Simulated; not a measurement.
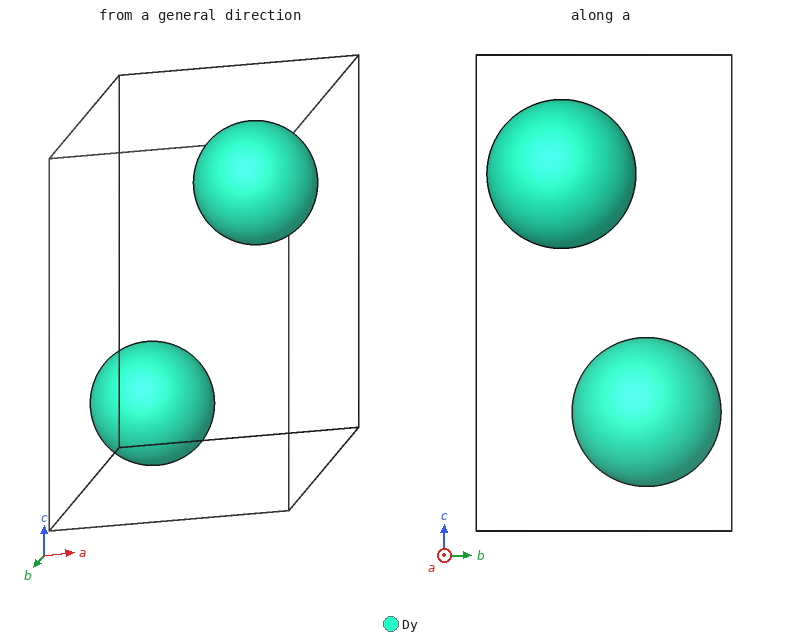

The structure above is drawn in spheres-only style and viewed from a general direction and along the a axis. Atoms at the boundary of the conventional unit cell (the box) are drawn once for each face, edge or corner they touch.

Q: What is the number of atoms per cell?

A: 2 (dysprosium), counting shared atoms by their share.

Q: To which lattice type does it belong?

A: Primitive hexagonal.

Q: To which structure type does it belong?

A: Hexagonal close-packed (Mg type).

Origin of the cell: a structure as deposited in the Crystallography Open Database. Earlier steps of the study may have refined or changed the cell and positions. It was the input of a calculation with the program.

Timing: the RPBE equation of state behind this (2 atoms in its input) took 4.1 min of wall time on 4 threads (processor not recorded). The program was a development build.
